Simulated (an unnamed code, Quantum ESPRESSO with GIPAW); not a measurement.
# How the field shapes the ¹⁷O line of K₂S₂O₇

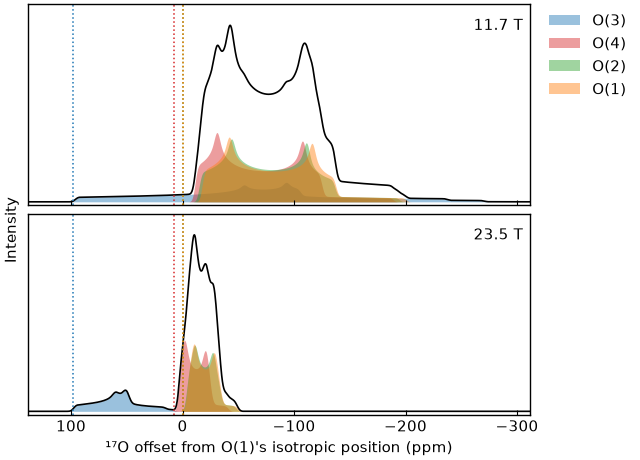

K₂S₂O₇ (space group C2/c, No. 15). The magnetic shielding tensors come from a GIPAW calculation (PBEsol, Quantum ESPRESSO), after the atoms had been relaxed in the given cell. The field gradients at the nuclei come from a PBEsol calculation by the unnamed code on the same atoms. ¹⁷O has spin 5/2. Drawn is its central transition under fast spinning, to second order in the quadrupolar coupling, with 4.6 ppm of broadening; dotted lines mark the isotropic shifts.

| site | neighbours | atoms in the computed cell | offset (ppm) | C_Q (MHz) | η |
| --- | --- | --- | --- | --- | --- |
| O(3) | the bridge S–O–S (angle 124°) | 2 | 98.2 | 10.09 | 0.79 |
| O(4) | one S and three K at 1.46 to 2.80 Å | 4 | 7.8 | 7.72 | 0.18 |
| O(2) | one S and three K at 1.45 to 3.26 Å | 4 | 0.0 | 7.65 | 0.27 |
| O(1) | one S and three K at 1.46 to 3.08 Å | 4 | 0.0 | 7.78 | 0.21 |

The steps and horns of the line aren't separate sites; they belong to crystallites turned differently against the field. The second-order effect pulls the line to the right of its isotropic position, the centre of gravity of O(3) by 161.7 ppm at 11.7 T and by 40.1 ppm at 23.5 T. In ppm it falls with the square of the field, so the width shrinks by the same factor, 4.0.

Measured cost of this study's runs, whether or not they are used above (PBEsol, K2S2O7, 22 atoms), on shared hosts:

| program | run | k-mesh | cutoff | hardware | wall time |
| --- | --- | --- | --- | --- | --- |
| unnamed code | SCF and fields at the nuclei | 3×3×3 | 420 eV | 8 threads of Arm Neoverse V2 | 2.4 s |

Each time is that of one step. Some steps read the files of earlier runs, which need not all be listed here.

[This study's Quantum ESPRESSO runs used a patched development version (8.0dev).]
